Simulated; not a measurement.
# LiWS3: from a guess to a relaxed structure

The task: take a trial cell of LiWS3 to zero force and stress.

Computed with an electronic-structure code (DFT PBE, scalar-relativistic, plane waves, PAW, unless a step's input says otherwise).

1 further run of the same task is left out (set aside as unsound or not needed).

**1. The system as given**

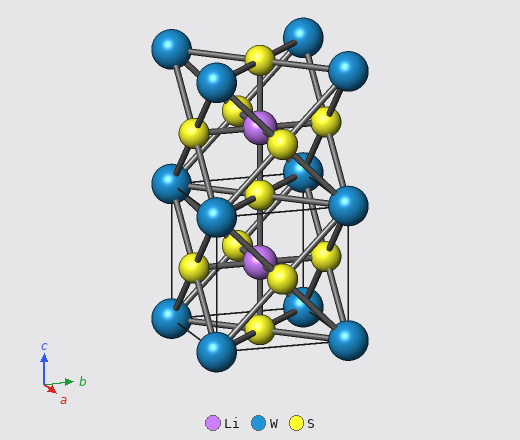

Start, viewed slightly off an axis; lithium purple, tungsten blue, sulfur yellow. 1×1×2 cells are drawn. Atoms on the faces are drawn again on the opposite ones.

As a file:

```cif
data_structure
_symmetry_space_group_name_H-M 'Pm-3m'
_symmetry_Int_Tables_number 221
_cell_length_a 4.4029
_cell_length_b 4.4029
_cell_length_c 4.4029
_cell_angle_alpha 90.000
_cell_angle_beta 90.000
_cell_angle_gamma 90.000
_cell_volume 85.35
loop_
_atom_site_label
_atom_site_type_symbol
_atom_site_symmetry_multiplicity
_atom_site_Wyckoff_symbol
_atom_site_fract_x
_atom_site_fract_y
_atom_site_fract_z
_atom_site_occupancy
Li1 Li 1 b 0.50000 0.50000 0.50000 1
W1 W 1 a 0.00000 0.00000 0.00000 1
S1 S 3 c 0.50000 0.50000 0.00000 1
```

Recipe of the guess: species swapped into a database cell of InNi3N (Pm-3m, No. 221), with W on the In sites, S on the Ni sites and Li on the N sites. Lengths come from tabulated atomic sizes and are only a guess.

**2. The guess as it stands, on a coarse mesh**

The input, input.yaml:

```yaml
crystal:
  lattice:
    - [4.40286452, 0.0, 0.0]
    - [0.0, 4.40286452, 0.0]
    - [0.0, 0.0, 4.40286452]
  atoms:
    - { symbol: Li, position: [0.5, 0.5, 0.5] }
    - { symbol: W, position: [0.0, 0.0, 0.0] }
    - { symbol: S, position: [0.5, 0.5, 0.0] }
    - { symbol: S, position: [0.5, 0.0, 0.5] }
    - { symbol: S, position: [0.0, 0.5, 0.5] }
basis:
  ecutwfc: 420
kpoints:
  mp_grid: { grid: [4, 4, 4] }
hamiltonian:
  xc: pbe
scf:
  occupations: { method: gaussian, width: 0.1 }
  lower_state_search: "off"
output:
  forces: true
  stress: true
  eigenvalues: true
```

On the command line:

```bash
dft run input.yaml --threads 1 --pin off --max-ram 2048MiB --backend cpu --events-out ev --progress --plain --runs-dir out
```

Standard output, cut to the lines that bear on the results:

```text
Warning: RAYON_NUM_THREADS=1 ignored (pool sized by the plan → 1); use --threads N
[...]
Pseudopotentials: kind: paw
Pseudopotential: Li, paw, valence charge 3, recommended cutoff 420 eV (normal), Li.paw
Pseudopotential: W, paw, valence charge 14, recommended cutoff 420 eV (normal), W.paw
Pseudopotential: S, paw, valence charge 6, recommended cutoff 420 eV (normal), S.paw
Functional definition: PBE
[...]
Crystal: 5 atoms, lattice volume = 85.350 Å³
Basis set: ecut = 420 eV, 1743 PW (Γ), exchange–correlation on 60×60×60 points (8 copies of the dense FFT grid, shifted against one another)
Bands: 23, of which v1, the nominal top of the filled ones, is band 18 counted from 1 (17 counted from 0)
Symmetry: 48 space group operations
Space group: Pm-3m (ITA 221), of the structure as read, at distance tolerance 4.4e-5 Å
k-points: 10 of 64
[...]
SCF iter   1: F=—  HF=-13290.728757 eV  |F-HF|=—  |Δ(HF+E_count)|=         —  Δρ=4.10e-3  dr2=3.42e-2  ethr=1.77e-3  ⟨swp⟩=5.4  Hψ=2434  notcnv=0  defer=5
[...]
SCF iter   6: F=-13290.728836 eV  HF=-13290.728836 eV  |F-HF|=9.90e-9  |Δ(HF+E_count)|=   7.42e-8  Δρ=4.15e-6  dr2=2.46e-8  ethr=2.86e-10  ⟨swp⟩=8.9  Hψ=1306  notcnv=0
[...]
SCF converged after 6 iterations
Free energy (F): -13290.728836 eV
[...]
E sigma→0 (E₀):  -13290.713064 eV
Entropy (-TS):   -0.031543 eV (-6.309 meV/atom)
Fermi energy:    8.807325 eV
[...]
--- Forces (eV/Å), atoms counted from 1 ---
  atom   1  Li     0.00000000    -0.00000000    -0.00000000
  atom   2  W     -0.00000000     0.00000000    -0.00000000
  atom   3  S      0.00000000     0.00000000     0.00000000
  atom   4  S      0.00000000    -0.00000000    -0.00000000
  atom   5  S      0.00000000    -0.00000000    -0.00000000
[...]
--- Stress (GPa, compression-positive) ---
       -8.371480      -0.000000       0.000000
       -0.000000      -8.371480       0.000000
        0.000000       0.000000      -8.371480
  P = ⅓ Tr σ = -8.3715 GPa (-83.715 kbar)
--- Band table (eV; the first three rows and the last of 10) ---
  k-point 0: bands = ["-66.1675", "-35.1719", "-30.2716", "-30.2716", "-30.2716", "-5.2589", "-2.3662", "-2.3662", "3.9563", "3.9563", "3.9563", "7.6804", "7.6804", "7.6804", "8.1768", "8.1768", "8.3654", "8.3654", "8.3654", "8.7361", "8.9470", "8.9470", "8.9470", "16.5717", "16.5717", [...]
[...]
```

Wall time 2 s (1 thread of Intel Xeon Platinum 8259CL at 2.50GHz (Skylake/Cascade Lake), shared host); peak memory 0.47 GiB.

From the probe: pressure -8.4 GPa, largest force 0.00 eV/Å, gap on this mesh none (metal). A cheap, loose relaxation comes first.

**3. Coarse relaxation**

input.yaml: that of step 2 with these lines changed.

```diff
@@ -24 +24,9 @@
   eigenvalues: true
+  populations: true
+magnetization:
+  spin_polarized: true
+relax:
+  adjacent_minimum: "off"
+  f_tol: 0.04
+  max_steps: 70
+  cell: { stress_tol: 0.4 }
```

On the command line:

```bash
dft run input.yaml --threads 1 --pin off --max-ram 2048MiB --backend cpu --events-out ev --progress --plain --runs-dir out
```

Standard output:

```text
Warning: RAYON_NUM_THREADS=1 ignored (pool sized by the plan → 1); use --threads N
band count auto-derived: 25 (N_el = 35.0; filled up to band 18; 23 by the electrons, moments and atoms)
Engine: dft, x86_64-unknown-linux-gnu
[... 5 set-up lines as earlier in the session ...]
  parameter kappa = 0.804
  parameter beta = 0.06672455060314922
  exchange = pbe_x(kappa = kappa, mu = beta*pi^2/3)
  correlation = pbe_c(beta = beta)
Crystal: 5 atoms, lattice volume = 85.350 Å³
Basis set: ecut = 420 eV, 1743 PW (Γ), exchange–correlation on 60×60×60 points (8 copies of the dense FFT grid, shifted against one another)
Bands: 25, of which v1, the nominal top of the filled ones, is band 18 counted from 1 (17 counted from 0)
[... 2 set-up lines as earlier in the session ...]
k-points: 10 of 64
Non-local potential: Li, projectors of the file, l = 0: 3, l = 1: 2, l = 2: 1
Non-local potential: W, projectors of the file, l = 0: 3, l = 1: 2, l = 2: 2, l = 3: 1
Non-local potential: S, projectors of the file, l = 0: 2, l = 1: 2, l = 2: 2
PAW form: soft (Blöchl's): semilocal exchange-correlation on the pseudo side does not see the compensation charge
PAW one-centre angular grid: Li, 110 points (default); XC on 64 Gauss nodes
PAW one-centre angular grid: W, 590 points (default); XC on 64 Gauss nodes
PAW one-centre angular grid: S, 110 points (default); XC on 64 Gauss nodes
Initial density: superposition of atomic densities (chi_scale 0.1, normalization cell, long waves kept (reshape's long-wave potential 0.00 eV rms))
Initial wavefunctions: pseudopotential atomic-orbital guess
Functional: x = pbe(κ = 0.804, μ = 0.2195149727645171), c = pbe(β = 0.06672455060314922)
SCF iter   1: F=—  HF=-13294.586021 eV  |F-HF|=—  |Δ(HF+E_count)|=         —  Δρ=4.76e-2 (↑4.76e-2 ↓4.76e-2)  dr2=2.64e1  dr2_m=0.00e0  M=0.000 μB ∫|m|=0.000 μB  β_m=0.30  ethr=3.10e-3  ⟨swp⟩=5.8  Hψ=1192  notcnv=0
preconditioner: auto → Kerker (q_TF=auto, 2.352 Å⁻¹)  [metal: Δε(μ)=0.022 eV  Ē_g=8.421 eV  σ=0.100 eV  W_gap=0.12  n_scr=18 (ndim 8)  ℏωp=20.1 eV  f_vac=0.000  D(μ)=6.15/eV (n_scr^D=80)]
spin=Collinear: Kerker preconditioning applied to the charge; magnetization (m = ρ↑ − ρ↓) channel mixes plain (no charge-response kernel on spin).
SCF iter   2: F=—  HF=-13291.424081 eV  |F-HF|=—  |Δ(HF+E_count)|=    3.16e0  Δρ=1.90e-2 (↑1.90e-2 ↓1.90e-2)  dr2=3.42e0  dr2_m=0.00e0  M=0.000 μB ∫|m|=0.000 μB  β_m=0.36  ethr=3.10e-3  ⟨swp⟩=3.3  Hψ=518  notcnv=0  defer=15
SCF iter   3: F=—  HF=-13291.107995 eV  |F-HF|=—  |Δ(HF+E_count)|=   3.16e-1  Δρ=1.91e-2 (↑1.91e-2 ↓1.91e-2)  dr2=2.22e0  dr2_m=0.00e0  M=0.000 μB ∫|m|=0.000 μB  β_m=0.68  ethr=3.10e-3  ⟨swp⟩=2.2  Hψ=347  notcnv=0  defer=15
SCF iter   4: F=—  HF=-13291.434287 eV  |F-HF|=—  |Δ(HF+E_count)|=   3.26e-1  Δρ=2.85e-2 (↑2.85e-2 ↓2.85e-2)  dr2=9.04e0  dr2_m=0.00e0  M=0.000 μB ∫|m|=0.000 μB  β_m=0.55  ethr=3.10e-3  ⟨swp⟩=2.7  Hψ=418  notcnv=0  defer=14  recentre
SCF iter   5: F=—  HF=-13286.144990 eV  |F-HF|=—  |Δ(HF+E_count)|=    5.29e0  Δρ=7.63e-2 (↑7.63e-2 ↓6.06e-2)  dr2=2.14e0  dr2_m=3.51e0  M=6.953 μB ∫|m|=6.954 μB  ethr=3.10e-3  ⟨swp⟩=2.4  Hψ=383  notcnv=0  defer=14
Mixer restart at iter 5: flushing history
SCF iter   6: F=—  HF=-13290.235429 eV  |F-HF|=—  |Δ(HF+E_count)|=         —  Δρ=2.53e-2 (↑2.47e-2 ↓2.53e-2)  dr2=2.13e-1  dr2_m=4.58e-1  M=3.994 μB ∫|m|=3.998 μB  β_m=0.55  ethr=3.10e-3  ⟨swp⟩=4.5  Hψ=1389  notcnv=0  defer=9
SCF iter   7: F=—  HF=-13290.702852 eV  |F-HF|=—  |Δ(HF+E_count)|=   4.67e-1  Δρ=2.28e-2 (↑2.28e-2 ↓2.20e-2)  dr2=7.36e-1  dr2_m=3.47e-1  M=2.853 μB ∫|m|=3.097 μB  β_m=0.78  ethr=6.07e-4  ⟨swp⟩=2.6  Hψ=893  notcnv=0  defer=22
SCF iter   8: F=—  HF=-13291.046791 eV  |F-HF|=—  |Δ(HF+E_count)|=   3.44e-1  Δρ=1.96e-2 (↑1.96e-2 ↓6.40e-3)  dr2=1.12e0  dr2_m=6.35e-2  M=2.815 μB ∫|m|=3.406 μB  β_m=0.68  ethr=6.07e-4  ⟨swp⟩=3.1  Hψ=895  notcnv=0  defer=26
SCF iter   9: F=—  HF=-13291.048479 eV  |F-HF|=—  |Δ(HF+E_count)|=   1.69e-3  Δρ=7.46e-3 (↑7.46e-3 ↓1.75e-3)  dr2=1.04e-1  dr2_m=1.37e-2  M=2.008 μB ∫|m|=3.422 μB  β_m=0.84  ethr=6.07e-4  ⟨swp⟩=2.2  Hψ=789  notcnv=0  defer=26
SCF iter  10: F=—  HF=-13291.051168 eV  |F-HF|=—  |Δ(HF+E_count)|=   2.69e-3  Δρ=1.43e-3 (↑1.06e-3 ↓1.43e-3)  dr2=1.59e-3  dr2_m=1.07e-3  M=1.912 μB ∫|m|=3.506 μB  β_m=0.92  ethr=2.98e-4  ⟨swp⟩=1.5  Hψ=528  notcnv=0  defer=26
SCF iter  11: F=—  HF=-13291.053390 eV  |F-HF|=—  |Δ(HF+E_count)|=   2.22e-3  Δρ=5.31e-4 (↑5.31e-4 ↓2.65e-4)  dr2=2.22e-4  dr2_m=1.13e-4  M=1.859 μB ∫|m|=3.626 μB  β_m=0.96  ethr=4.53e-6  ⟨swp⟩=2.0  Hψ=742  notcnv=0  defer=26
SCF iter  12: F=—  HF=-13291.053601 eV  |F-HF|=—  |Δ(HF+E_count)|=   2.11e-4  Δρ=2.94e-4 (↑2.94e-4 ↓7.75e-5)  dr2=1.97e-4  dr2_m=2.09e-5  M=1.841 μB ∫|m|=3.662 μB  β_m=0.98  ethr=6.33e-7  ⟨swp⟩=2.2  Hψ=703  notcnv=0  defer=26
SCF iter  13: F=—  HF=-13291.053600 eV  |F-HF|=—  |Δ(HF+E_count)|=   9.27e-7  Δρ=7.82e-5 (↑7.82e-5 ↓3.73e-5)  dr2=1.83e-5  dr2_m=1.61e-6  M=1.836 μB ∫|m|=3.672 μB  β_m=0.99  ethr=5.64e-7  ⟨swp⟩=1.1  Hψ=488  notcnv=0  defer=26
SCF iter  14: F=—  HF=-13291.053721 eV  |F-HF|=—  |Δ(HF+E_count)|=   1.21e-4  Δρ=7.32e-6 (↑7.32e-6 ↓5.91e-6)  dr2=1.65e-7  dr2_m=2.94e-9  M=1.837 μB ∫|m|=3.671 μB  β_m=1.00  ethr=5.24e-8  ⟨swp⟩=2.2  Hψ=716  notcnv=0  defer=26
iter 15 did not close the SCF: its close was put off until two iterations running show no level that it waits for move by more than its bar (scf_convergence_deferred on its scf_iter line)
SCF iter  15: F=-13291.053721 eV  HF=-13291.053721 eV  |F-HF|=2.12e-9  |Δ(HF+E_count)|=   6.84e-9  Δρ=2.16e-6 (↑2.16e-6 ↓2.14e-6)  dr2=3.73e-9  dr2_m=2.30e-9  M=1.837 μB ∫|m|=3.671 μB  β_m=1.00  ethr=2.86e-10  ⟨swp⟩=8.0  Hψ=1996  notcnv=0
iter 16 did not close the SCF: its close was put off until two iterations running show no level that it waits for move by more than its bar (scf_convergence_deferred on its scf_iter line)
SCF iter  16: F=-13291.053721 eV  HF=-13291.053721 eV  |F-HF|=6.42e-10  |Δ(HF+E_count)|=   5.17e-9  Δρ=5.79e-7 (↑5.79e-7 ↓2.71e-7)  dr2=1.09e-9  dr2_m=6.65e-11  M=1.837 μB ∫|m|=3.671 μB  β_m=1.00  ethr=1.07e-11  ⟨swp⟩=1.1  Hψ=1391  notcnv=0
SCF iter  17: F=-13291.053721 eV  HF=-13291.053721 eV  |F-HF|=2.18e-11  |Δ(HF+E_count)|=  7.09e-11  Δρ=1.37e-7 (↑1.37e-7 ↓1.26e-7)  dr2=2.63e-11  dr2_m=9.17e-12  M=1.837 μB ∫|m|=3.671 μB  ethr=3.11e-12  ⟨swp⟩=1.0  Hψ=1207  notcnv=0
SCF 1 converged in 17 iterations: F = -13291.053721 eV  dr2 = 2.63e-11
relax step   1: F+E_penalty+E_count = -13291.05372114 eV  Δ(F+E_penalty+E_count) = +0.000e0 eV  max|allowed force component| = 4.812e-30 eV/Å  Δτ_max = 0.0000 Å  P = -4.798 GPa  Ω = 85.350 Å³  (17 SCF iters, dr2 threshold 1.00e-7 eV, accepted)
[... 18 lines left out ...]
relax step   2: F+E_penalty+E_count = -13291.15053947 eV  Δ(F+E_penalty+E_count) = -9.682e-2 eV  max|allowed force component| = 1.104e-30 eV/Å  Δτ_max = 0.0000 Å  P = -1.474 GPa  Ω = 80.556 Å³  energy of the carried Pulay correction = +3.528e-4 eV  (8 SCF iters, dr2 threshold 5.00e-7 eV, accepted)
[... 14 lines left out ...]
relax step   3: F+E_penalty+E_count = -13291.15881478 eV  Δ(F+E_penalty+E_count) = -8.275e-3 eV  max|allowed force component| = 1.094e-29 eV/Å  Δτ_max = 0.0000 Å  P = +0.175 GPa  Ω = 78.598 Å³  energy of the carried Pulay correction = +5.027e-4 eV  (7 SCF iters, dr2 threshold 5.00e-7 eV, accepted)
[... 10 lines left out ...]
relax step   4: F+E_penalty+E_count = -13291.15833083 eV  Δ(F+E_penalty+E_count) = +4.839e-4 eV  max|allowed force component| = 1.091e-29 eV/Å  Δτ_max = 0.0000 Å  P = +0.173 GPa  Ω = 78.598 Å³  stress off target by 1.73e-1 GPa  SCF on the basis re-selected at this cell (its energy is not comparable with the rows above)  (5 SCF iters)
basis re-selected at this cell: Δ(F+E_penalty+E_count) = +4.839e-4 eV, ΔP = -0.002 GPa vs the last step (what re-selecting the basis moved, of the pressure what is left beyond the Pulay correction that the steps carried, after the strain that the cell walked since its last selection, with what the two solves' SCF thresholds leave and, on support functions, any second-order correction that the steps lacked; it is no measure of the basis error at this ecutwfc). This SCF's stress stands 1.73e-1 GPa from its target on what of the cell is left free (relax.cell.stress_tol is 4.00e-1 GPa) and its largest allowed force component is 1.09e-29 eV/Å (relax.f_tol is 4.00e-2 eV/Å): within both
SCF converged after 5 iterations
Magnetization: 1.8465 μB (18.4232 up, 16.5768 down)
Absolute magnetization: 3.0916 μB (∫|ρ↑−ρ↓|, with the PAW one-centre terms)
Spin contamination: 0.2675 ħ² per cell (⟨S²⟩ above its minimum at these occupations)
Per-site moments (μB) at R_I (Å): [(0.004425581847745285, 0.8834815394473757), (2.031633052335414, 1.2494315751927396), (-0.13710916528481173, 0.8834815394473757), (-0.13710916528481182, 0.8834815394473757), (-0.13710916528481176, 0.8834815394473757)]
Free energy (F): -13291.158331 eV
Harris-Foulkes:  -13291.158331 eV  (|F-HF|=4.73e-11)
Internal energy: -13291.143174 eV  (E = F + TS)
E sigma→0 (E₀):  -13291.150752 eV
Entropy (-TS):   -0.015157 eV (-3.031 meV/atom)
Fermi energy:    10.182439 eV
--- Per-component energies (eV) ---
  E_band       = -245.884933
  E_kinetic    = 787.742015
  E_local      = -1289.117963  (includes V_loc(G=0)·N_el)
  E_nonlocal   = 58.185179
  E_hartree    = 430.425007
  E_xc         = -565.187749
  E_vxc        = -510.114284  (∫ρ·V_xc dr)
  E_paw        = -10384.911721  (= ΣΔE_a)
  E_vpaw       = -153.430013  (= ΣTr[D̂ρ^β])
  E_aug_tail   = -0.000036  (compensation charges beyond the density's cutoff)
  E_ewald      = -2328.277906
  E_smearing   = -0.015157  (= −TS)
  E_closure    = -0.000000  (closes the sum)
  Σ components = -13291.158331   (vs F -13291.158331, Δ=0.00e0)
--- Forces (eV/Å), atoms counted from 1 ---
  atom   1  Li    -0.00000000     0.00000000    -0.00000000
  atom   2  W      0.00000000    -0.00000000     0.00000000
  atom   3  S      0.00000000    -0.00000000     0.00000000
  atom   4  S      0.00000000     0.00000000     0.00000000
  atom   5  S      0.00000000    -0.00000000    -0.00000000
  max |Σ_I F_I| component: 3.88e-30 eV/Å
--- Stress (GPa, compression-positive) ---
        0.173103      -0.000000       0.000000
       -0.000000       0.173103       0.000000
        0.000000       0.000000       0.173103
  P = ⅓ Tr σ = 0.1731 GPa (1.731 kbar)
--- Band table (eV; the first three rows and the last of 20) ---
  k-point 0 ↑: bands = ["-65.2260", "-33.9284", "-29.5178", "-29.5178", "-29.5178", "-4.4484", "-1.0392", "-1.0392", "4.8035", "4.8035", "4.8035", "8.6635", "8.6635", "8.8597", "8.8597", "8.8597", "8.9936", "8.9936", "8.9936", "9.6837", "10.3823", "10.3823", "10.3823", "17.7805", "17.7805"]
  k-point 1 ↑: bands = ["-65.2260", "-33.9281", "-29.5205", "-29.5175", "-29.5175", "-4.1024", "-1.7575", "-0.9417", "4.9191", "4.9191", "5.4151", "6.9079", "7.7608", "7.7608", "8.6675", "8.9205", "9.2538", "9.5853", "9.5853", "10.8567", "10.8567", "10.9151", "11.6348", "17.0367", "17.4271"]
  k-point 2 ↑: bands = ["-65.2260", "-33.9278", "-29.5231", "-29.5173", "-29.5173", "-3.3613", "-2.8086", "-0.8371", "5.0335", "5.0335", "6.0209", "6.1344", "7.4791", "7.4791", "8.3747", "8.9315", "8.9315", "8.9837", "9.3544", "11.8343", "12.0670", "12.0670", "13.9084", "14.2698", "17.0922"]
  k-point 9 ↓: bands = ["-64.2809", "-33.9188", "-28.2423", "-28.2423", "-28.2423", "-2.5319", "-2.5319", "-2.5319", "4.2761", "4.6960", "4.6960", "4.6960", "9.7274", "10.7219", "10.7219", "10.8422", "10.8422", "10.8422", "11.1037", "11.1037", "11.1037", "11.2606", "11.2606", "17.4638", "17.4638"]
--- Relaxed structure (3 steps of the walk, 3 accepted, 1 SCFs on fresh bases) ---
  F+E_penalty+E_count = -13291.15833083 eV   max|allowed force component| = 1.091e-29 eV/Å   (the final SCF, on the basis selected at the relaxed cell)
  cell:  # Å, volume = 78.5978 Å³
    - [4.283546857926671, -1.030171902544631e-33, 2.567906592516314e-34]
    - [-3.009265538105056e-36, 4.283546857926671, -1.925929944387236e-34]
    - [-7.703719777548943e-34, -1.925929944387236e-34, 4.283546857926671]
  atoms:
    - { symbol: Li, position: [0.49999999999999994, 0.49999999999999994, 0.49999999999999994] }
    - { symbol: W, position: [-1.7497062974686168e-35, 5.8095716908188636e-36, -2.187132871835525e-36] }
    - { symbol: S, position: [0.49999999999999994, 0.49999999999999994, -1.2758275085701722e-36] }
    - { symbol: S, position: [0.49999999999999994, -1.287218825612215e-35, 0.49999999999999994] }
    - { symbol: S, position: [8.019487196744584e-36, 0.49999999999999994, 0.49999999999999994] }
--- Löwdin populations: 5 sites ---
  site symbol       q [e]    m [muB]
     0     Li      2.4558     0.0084
     1      W     13.1728     2.5210
     2      S      6.3561    -0.2408
     3      S      6.3561    -0.2408
     4      S      6.3561    -0.2408
  spilling = 0.008664 (of n_electrons = 35.000000)
```

It took 15 s on 1 thread of Intel Xeon Platinum 8259CL at 2.50GHz (Skylake/Cascade Lake), shared host; peak memory 0.49 GiB.

The steps of the relaxation:

```
step  E - E(step 1) (eV/cell)  largest force component (eV/Å)  pressure (GPa)  volume (Å³)
   1                   0.0000                          0.0000           -4.80        85.35
   2                  -0.0968                          0.0000           -1.47        80.56
   3                  -0.1051                          0.0000            0.17        78.60
   4                  -0.1046                          0.0000            0.17        78.60
```

Step 1 is the start. Step 4 repeats the geometry before it on a plane-wave basis chosen anew for that cell, so its energy need not be comparable with the rows above.

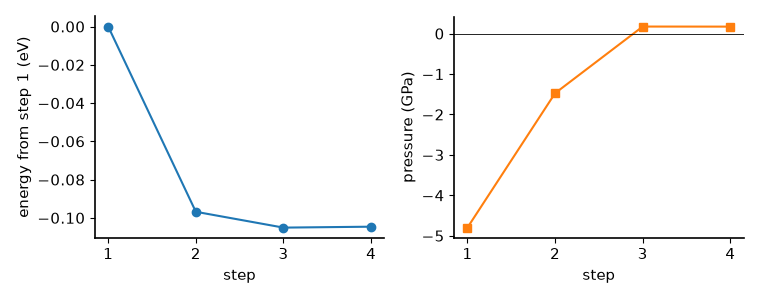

Energy and pressure along the relaxation.

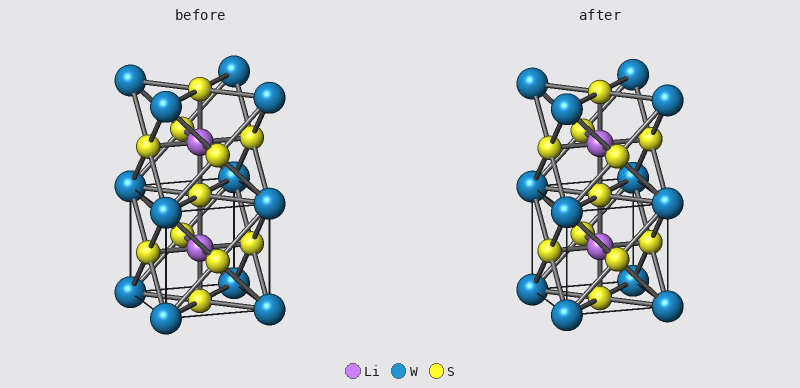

Before and after, at one scale.

|  | before | after | change |
| --- | --- | --- | --- |
| a (Å) | 4.403 | 4.284 | -2.7 % |
| b (Å) | 4.403 | 4.284 | -2.7 % |
| c (Å) | 4.403 | 4.284 | -2.7 % |
| volume (Å³/atom) | 17.07 | 15.72 | -7.9 % |
| shortest distance (Å) | 2.201 | 2.142 | -2.7 % |
| space group (0.01 Å) | Pm-3m | Pm-3m | same |

Forces and stress were held to the start's 48 operations: a distortion of lower symmetry was not tested.

Site by site:

```csv
atom,moment in the atom's sphere (μB),Löwdin electrons
Li1,0.00,2.46
W2,2.03,13.17
S3,-0.14,6.36
S4,-0.14,6.36
S5,-0.14,6.36
```

The Löwdin counts miss 0.30 of the 35 electrons, which the atomic orbitals do not span, so they are no charges.

[end of part 1 of 2]
